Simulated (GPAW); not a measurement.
Consider MgSe (P6_3mc).

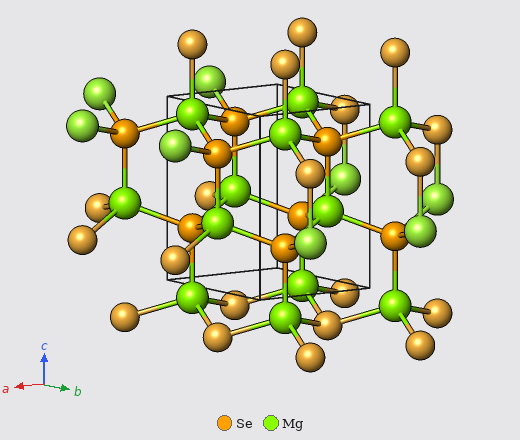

The structure (selenium orange, magnesium green). 2×2×1 cells are drawn. Some periodic images of atoms are drawn too.

```xyz
4
Lattice="4.2215 0.0000 0.0000 -2.1107 3.6559 0.0000 0.0000 0.0000 6.8167" Properties=species:S:1:pos:R:3 pbc="T T T"
Se    0.0000    2.4373    2.5678
Se    2.1107    1.2186    5.9761
Mg    0.0000    2.4373    6.8052
Mg    2.1107    1.2186    3.3969
```

Absorber: atom 1, with 4 Mg at 2.57 Å (tetrahedral, site symmetry 3m). Method: GPAW, LDA, full core hole (charged cell), 12-atom cell with 7.3 Å between holes, 2×2×2 k points, dipole transitions, Gaussian full width 2.33 eV up to 4 eV, rising linearly to 3.5 eV at 25 eV.

Question: Predict the near-edge structure at the Se K edge.

Main maxima up to 30 eV above the zero (height): 4.4 eV (1.55), 13.6 eV (1.11), 17.8 eV (1.16) and 24.6 eV (0.88). A K edge sees empty p states on the absorber. 

The Se K spectrum (energy from the lowest empty level; intensity scaled to a mean of 1 over the first 20 eV; polarised curves are means over the symmetry-equivalent atoms):

```csv
E (eV),isotropic,ε ⊥ c,ε ∥ c
-2.0,0.00,0.00,0.00
-0.5,0.01,0.01,0.02
1.0,0.27,0.26,0.29
2.5,1.10,1.14,1.02
4.0,1.54,1.58,1.46
5.5,1.46,1.35,1.67
7.0,1.00,1.04,0.93
8.5,0.77,0.84,0.62
10.0,0.74,0.70,0.81
11.5,0.89,0.82,1.03
13.0,1.09,1.10,1.07
14.5,1.05,1.13,0.91
16.0,1.00,1.03,0.94
17.5,1.15,1.08,1.31
19.0,1.05,1.00,1.16
20.5,0.88,0.94,0.77
22.0,0.81,0.90,0.63
23.5,0.85,0.89,0.77
25.0,0.88,0.82,0.98
26.5,0.76,0.70,0.89
28.0,0.64,0.61,0.70
29.5,0.56,0.55,0.58
31.0,0.57,0.59,0.53
```

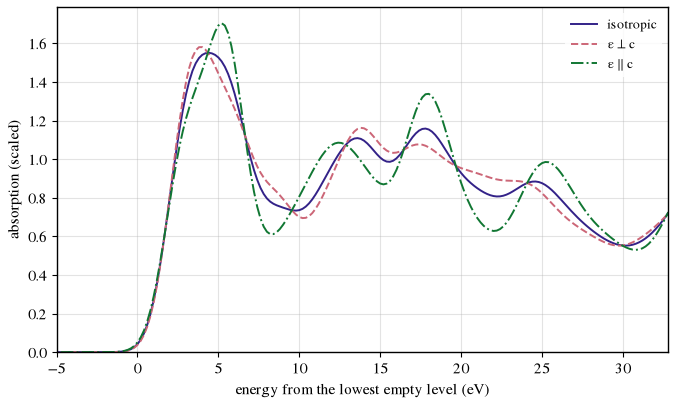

The Se K edge.

The script folds with a Gaussian, whereas the core hole's own line is a Lorentzian, so the onset is too steep and the first peak too high. The mesh is coarse (0.52 Å⁻¹ between points), so small maxima may be mesh ripples. The structure is a computed Materials Project entry and may be a hypothetical form.

Wall times of the underlying runs (GPAW, LDA, MgSe, cutoff 430 eV), all on 2 MPI ranks of Arm Neoverse V2, shared host:

| run | atoms | k-mesh | spectrum's k-mesh | empty bands | core hole | wall time |
| --- | --- | --- | --- | --- | --- | --- |
| SCF | 4 | 7×7×4 | – | – | – | 43 s |
| core-level spectrum | 12 | 2×2×2 | 2×2×2 | 190 | FCH | 3.7 min |

[Banner, clock and machine lines of the logs are left out without a mark of their own.]

[Logs are printed without paths, hosts, clocks, repeated set-up lines and the standing remarks that a program may print on its own settings, such as how far it seeks lower states.]

[Hosts, paths, dates, database ids (printed as entryN), source tags and the programs' standing remarks are cut or masked in the printed files.]

[Lists of maxima count a maximum above −3 eV only where it reaches 4 % of the highest in the window and stands out from its surroundings by 2 % of it (1.5 % where it reaches 55 %); shoulders and weaker maxima are passed over, and of the rest the first, up to two pre-edge ones and the few strongest are named.]
